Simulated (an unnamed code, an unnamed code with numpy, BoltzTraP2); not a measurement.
# CSO: band edges, effective masses and transport, part 5 of 5

Wanted: the gap, valleys, effective masses and constant-relaxation-time transport of CSO.

unnamed code; DFT PBEsol, scalar-relativistic, plane waves, PAW.

So far. Step 6 (Band mesh and path): On this path the gap is indirect, 4.85 eV, with the valence top at L and the conduction bottom between Γ and F. The least direct gap is 5.00 eV. Step 9 (Effective masses): The refined gap is 4.839 eV, 26 meV under the value on the ground-state mesh, which misses an extremum.

### 10. Boltzmann transport at constant relaxation time (continued)

The density of states has structure finer than the step of the table below, so its rows give means over 0.5 eV, whole bins alone (the curve runs from -1.5 to 6.3 eV). Peaks (eV: height): -0.22: 11.6, -0.14: 12.7, 4.98: 7.48.

The density of states by energy, zero at the valence-band maximum; means over each step:

```
energy (eV)  density of states (states/eV/cell)
       -1.0                                   0
       -0.5                                3.76
        0.0                                4.24
        0.5                                   0
        1.0                                   0
        1.5                                   0
        2.0                                   0
        2.5                                   0
        3.0                                   0
        3.5                                   0
        4.0                                   0
        4.5                                   0
        5.0                                4.67
        5.5                                3.34
        6.0                               0.129
```

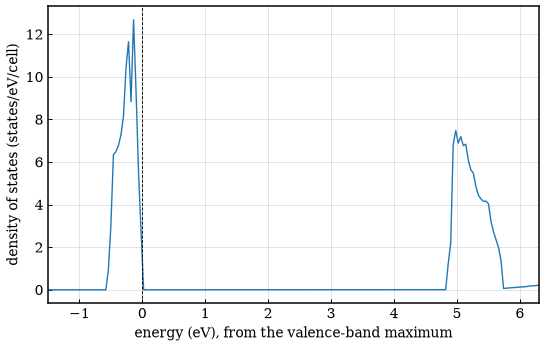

Density of states, plotted against energy.

Settings: bands on 18×18×18 points, 3345 star functions (5 a point), sums on 96×96×96; no shift of the gap.

The thermal density-of-states mass of electrons, 7.3 mₑ, agrees with 6.6 mₑ from the curvature and the valley count.

### 11. The same bands in BoltzTraP2

BoltzTraP2 reads the same dense bands, as an independent check.

This step: DFT PBEsol, scalar-relativistic, plane waves, PAW; rigid bands, constant relaxation time (BoltzTraP2 26.3.1).

Started as:

```
$ btp2 -vv -n 2 interpolate -m 5 -e -0.16 -E 0.16 boltztrap.boltztrap
$ btp2 -vv -n 2 integrate interpolation.bt2 300:801:250
```

Numbers of over 12 decimals in the logs are rounded to 6 here.

Log:

```text
[... loader messages cut ...]
INFO    │ successfully loaded a VASP calculation
INFO    │ Fermi energy: 0.034340
INFO    │ Number of independent second-order linear response tensors: 2
INFO    │ Nvalence (before BANDANA) = 16.0
INFO    │ BANDANA output
INFO    │ 6 -0.075074 -0.059896 True
INFO    │ 7 -0.075074 -0.054647 True
INFO    │ 8 0.123328 0.155530 True
INFO    │ 9 0.125337 0.155530 True
INFO    │ 10 0.150863 0.244403 True
INFO    │ Nvalence (after BANDANA chops off low and high lying bands) = 4.0
INFO    │ there are 580 irreducible k points in the input
INFO    │ 2900 irreducible k points have been requested
INFO    │ 12 unique rotations
INFO    │ 34800 total k points in the sphere
INFO    │ 3158 irreducible k points have been generated
INFO    │ the interpolation took 1.01 s
INFO    │ about to save the results to <dir>
INFO    │ saving the results took 0.0862 s
INFO    │ successfully loaded a BT2 calculation
INFO    │ Fermi energy: 0.034340
INFO    │ sucessfully loaded interpolation.bt2
INFO    │ rebuilding the bands took 0.372 s
INFO    │ computing the DOS took 0.157 s
INFO    │ smoothing the DOS took 0.000511 s
INFO    │ Temperatures: [300. 550. 800.]
INFO    │ Fermi level from DFT: 0.034340
INFO    │ Refined Fermi level: 0.034131
INFO    │ Intrinsic chemical potential for each T: [0.03413137 0.03413137 0.03413137]
INFO    │ Chemical potentials: [-5.15434650e-02 -5.10688122e-02 -5.05941594e-02 -5.01195066e-02
INFO    │  ...
INFO    │ computing the FD moments took 0.138 s
INFO    │ trace output file: interpolation.trace
INFO    │ conductivity/seebeck output file: interpolation.condtens
INFO    │ Hall coefficient output file: interpolation.halltens
INFO    │ JSON output file: interpolation.btj
```

Elapsed: 4.8 s, on 2 threads of Arm Neoverse V2, shared host; peak memory 0.55 GiB; 5.2 s of CPU time.

Resolved: 1.6 or more steps of the interpolation mesh to the thermal or Fermi wavevector, and some 400 points in the thermal shell; interpolated between the rows of .condtens and .halltens to the stated doping; y agrees with x. Transport, by row:

```
T (K)  doping (cm^-3, + holes)  mu - E_VBM (eV)  S x (uV/K)  S z (uV/K)  sigma/tau x (1/(Ω m s))  sigma/tau z (1/(Ω m s))  kappa_e/tau x (W/(m K s))  kappa_e/tau z (W/(m K s))  R_H xyz, B along z (cm³/C)  resolved by the mesh
  300                 -1.00e21            4.872        -155      -200.7                  4.99e18                  1.60e19                    3.12e13                    1.14e14                     -0.0046                   yes
  300                 -3.00e20             4.83      -238.1      -280.1                  1.73e18                  4.95e18                    9.72e12                    3.64e13                     -0.0166                   yes
  300                 -1.00e20            4.798        -327      -366.4                  6.05e17                  1.68e18                    3.24e12                    1.22e13                     -0.0506                   yes
  300                 -3.00e19            4.766      -428.9      -467.2                  1.84e17                  5.06e17                    9.70e11                    3.67e12                      -0.169                   yes
  300                 -1.00e19            4.737        -523        -561                  6.17e16                  1.69e17                    3.23e11                    1.22e12                      -0.509                   yes
  300                 -1.00e18            4.678      -721.1      -758.9                  6.19e15                  1.69e16                    3.21e10                    1.22e11                       -5.09                   yes
  300                  1.00e18           0.1809       792.8       830.5                  5.65e15                  3.41e15                    2.32e10                    1.86e10                        5.78                   yes
  300                  1.00e19           0.1213       594.5       632.5                  5.64e16                  3.41e16                    2.33e11                    1.89e11                       0.578                   yes
  300                  3.00e19           0.0927         500         538                  1.69e17                  1.02e17                    7.00e11                    5.68e11                       0.193                   yes
  550                 -1.00e21            4.827      -242.1      -272.1                  3.90e18                  1.52e19                    3.66e13                    1.32e14                    -0.00294                   yes
  550                 -3.00e20            4.764      -337.8      -371.3                  1.24e18                  4.61e18                    1.15e13                    4.12e13                     -0.0117                   yes
  550                 -1.00e20             4.71      -429.9      -464.4                  4.21e17                  1.54e18                    3.88e12                    1.39e13                     -0.0367                   yes
  550                 -3.00e19            4.653      -532.7      -567.5                  1.27e17                  4.64e17                    1.17e12                    4.19e12                      -0.124                   yes
  550                 -1.00e19              4.6      -627.1        -662                  4.25e16                  1.55e17                    3.90e11                    1.40e12                      -0.375                   yes
  550                 -1.00e18            4.491      -825.4      -860.2                  4.25e15                  1.55e16                    3.89e10                    1.39e11                       -3.75                   yes
  550                  1.00e18           0.3786         855         904                  4.02e15                  3.30e15                    2.34e10                    2.95e10                        6.03                   yes
  550                  1.00e19           0.2694       656.6       705.6                  4.02e16                  3.30e16                    2.34e11                    2.95e11                       0.603                   yes
  550                  3.00e19           0.2173       561.9         611                  1.20e17                  9.89e16                    7.03e11                    8.86e11                       0.201                   yes
  550                  1.00e20           0.1598       458.3       507.4                  4.00e17                  3.30e17                    2.34e12                    2.96e12                      0.0603                   yes
  550                  3.00e20           0.1067         364       413.1                  1.19e18                  9.88e17                    6.99e12                    8.88e12                        0.02                   yes
  800                 -1.00e21            4.771      -285.3      -303.2                  3.33e18                  1.41e19                    3.54e13                    1.39e14                    -0.00108                   yes
  800                 -3.00e20            4.683      -385.9      -406.1                  1.03e18                  4.27e18                    1.09e13                    4.23e13                    -0.00517                   yes
  800                 -1.00e20            4.606      -479.7      -500.4                  3.47e17                  1.43e18                    3.68e12                    1.42e13                     -0.0169                   yes
  800                 -3.00e19            4.522      -583.1        -604                  1.04e17                  4.28e17                    1.11e12                    4.26e12                     -0.0578                   yes
  800                 -1.00e19            4.447      -677.6      -698.7                  3.48e16                  1.43e17                    3.69e11                    1.42e12                      -0.175                   yes
  800                 -1.00e18            4.288        -876        -897                  3.48e15                  1.43e16                    3.69e10                    1.42e11                       -1.75                   yes
  800                  1.00e18           0.5908       887.6       939.3                  3.08e15                  3.15e15                    2.10e10                    3.13e10                        6.13                   yes
  800                  1.00e19            0.432       689.2       740.9                  3.08e16                  3.15e16                    2.10e11                    3.13e11                       0.613                   yes
  800                  3.00e19           0.3562       594.5       646.2                  9.22e16                  9.44e16                    6.29e11                    9.40e11                       0.204                   yes
  800                  1.00e20           0.2729       490.8       542.5                  3.06e17                  3.14e17                    2.10e12                    3.13e12                      0.0613                   yes
  800                  3.00e20           0.1963       396.3         448                  9.12e17                  9.43e17                    6.27e12                    9.38e12                      0.0203                   yes
  800                  1.00e21           0.1102       292.9       344.6                  2.96e18                  3.13e18                    2.07e13                    3.12e13                     0.00603                   yes
```

Where its mesh resolves the carriers it lies within 2 µV/K of the own sums, in the mean over directions.

### 12. Transport again, with the gap or the interpolation changed

Another number of star functions tests whether the interpolation has settled.

This step: DFT PBEsol, scalar-relativistic, plane waves, PAW (unnamed code with numpy post-processing).

This step gave:

```yaml
electron_density_of_states_mass_at_300_k: 7.36 m_e, all valleys; rough where light
```

Mean of the diagonal. The Seebeck coefficient by n-type doping:

```
n-type doping (cm^-3)  300 K (μV/K)  600 K (μV/K)  900 K (μV/K)
               1.0e17          -933         -1048         -1093
               1.0e18          -734          -849          -894
               3.0e18          -640          -755          -800
               1.0e19          -536          -651          -696
               3.0e19          -442          -557          -601
               1.0e20          -340          -454          -498
               3.0e20          -252          -361          -403
               1.0e21          -170          -262          -301
```

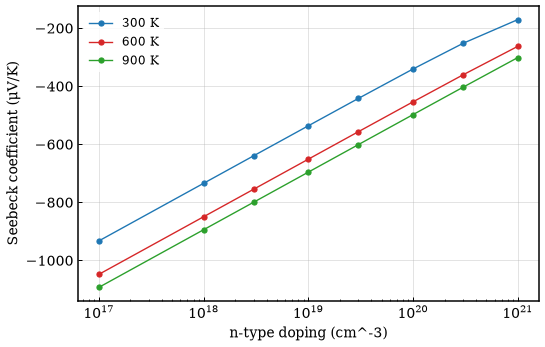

Seebeck coefficient against n-type doping.

Mean of the diagonal. Table of Seebeck coefficient by p-type doping:

```
p-type doping (cm^-3)  300 K (μV/K)  600 K (μV/K)  900 K (μV/K)
               1.0e17          1005          1079          1112
               1.0e18           807           880           913
               3.0e18           712           786           819
               1.0e19           608           682           715
               3.0e19           514           587           620
               1.0e20           411           484           516
               3.0e20           317           389           422
               1.0e21           217           286           318
```

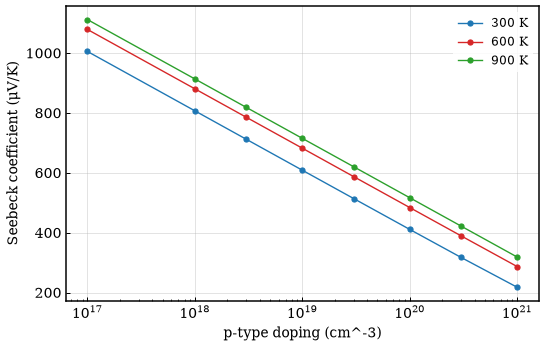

Seebeck coefficient against p-type doping.

Settings: bands on 18×18×18 points, 1379 star functions (2 a point), sums on 70×70×70; no shift of the gap.

For p-type 1e18 cm⁻³ at 900 K the Seebeck coefficient goes from 913 to 913 µV/K.

### 13. Outcome

```
gap                                                      : 4.839 eV, indirect
valence-band maximum                                     : L
conduction-band minimum                                  : k = (0.09, 0.09, -0.13)
electron masses (mₑ)                                     : 1.07, 1.89, 4.03
electron valleys                                         : 6
hole masses (mₑ)                                         : 2.82, 5.15, 12.7
hole valleys                                             : 3
Seebeck coefficient at 300 K, n-type 1e19 cm⁻³ (x, y, z) : -523, -523, -562 µV/K
Seebeck coefficient at 300 K, p-type 1e19 cm⁻³ (x, y, z) : 596, 596, 634 µV/K
```

CSO has an indirect gap of 4.84 eV at this level, from L to k = (0.09, 0.09, -0.13), with conductivity masses of 1.8 mₑ (from the curvature) for electrons and 4.8 mₑ for holes. The thermal electron mass at 300 K is 2.9 mₑ, far from the curvature value, so the band is not a simple parabola over kT or further valleys take part. The conduction valley is strongly anisotropic: its heaviest mass is 3.8 times its lightest. A second conduction valley lies only 0.080 eV higher and fills at high doping or temperature. At 1e20 cm⁻³ and 300 K the power factor over τ is larger for electrons, by a factor of 1.5; equal relaxation times are assumed, which favours heavy bands. BoltzTraP2 and the finer own interpolation differ by 0 µV/K in the median over 9 shared points, 2 at most. Between 1e17 and 1e18 cm⁻³ the Seebeck coefficient of holes falls by 198 µV/K, the (k/e) ln 10 = 198 µV/K a decade of a non-degenerate gas. At 300 K and 1e18 cm⁻³ the holes give a Lorenz number of 1.48e-8 V²/K², against 1.86e-8 for one parabolic band: bands that are flat along one direction or narrow against kT pull it down (1.49e-8 in two dimensions). Holes this heavy tend to trap themselves as small polarons, for which band transport fails. Semilocal functionals usually give gaps that are too small, and light masses that are too light along with them. Heavy hole masses rest on level differences of a few meV, which the changing plane-wave count disturbs at this cutoff; they can be off by a quarter.

[Launcher and loader lines and one remark on files are left out of these logs.]

[Logs are printed without paths, hosts, clocks, repeated set-up lines and the standing remarks that a program may print on its own settings, such as how far it seeks lower states.]

[Hosts, paths, dates, database ids (printed as entryN), source tags and the programs' standing remarks are cut or masked in the printed files.]
